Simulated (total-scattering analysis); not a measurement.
# Chemical order in disordered ZnSe

Disordered ZnSe at 1200 K, in a periodic box of 1000 atoms; classical molecular dynamics, Stillinger-Weber II-VI potential (Zhou et al., Phys. Rev. B 88, 085309 (2013)). The density is 4.79 g/cm³. All curves are averages over 8.0 ps. How it was made: 1000 atoms placed at random at 5.1 g/cm³, melted at 2600 K for 8 ps, cooled at 100 K/ps.

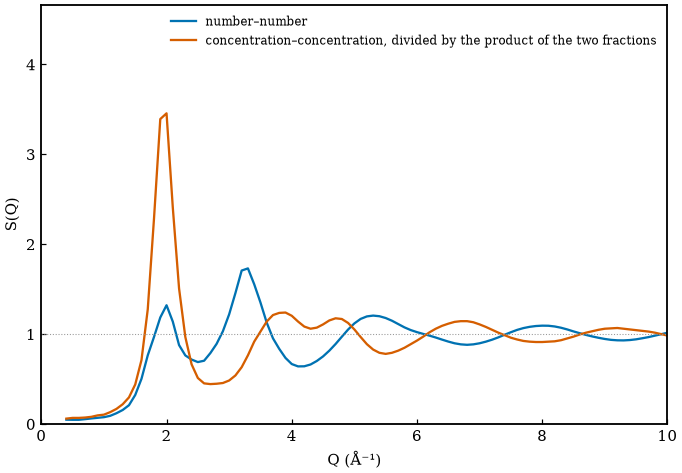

The number–number function only asks where atoms sit, not which kind they are. It is highest at 3.26 Å⁻¹. The concentration function asks how Zn and Se are spread over those places. Its peak of 3.6 at 1.96 Å⁻¹ means that they alternate, in waves of 2π/1.96 = 3.2 Å (like atoms, both kinds taken together, are mostly 4.0 Å apart). In a random mix it would be 1 at every Q.

Values given without a source come from calculations.

Measured cost: 1.7 min on 1 thread of Intel Xeon Gold 6455B (Sapphire Rapids), shared host (LAMMPS, dynamics of 71200 steps in all, ZnSe, 1000 atoms).
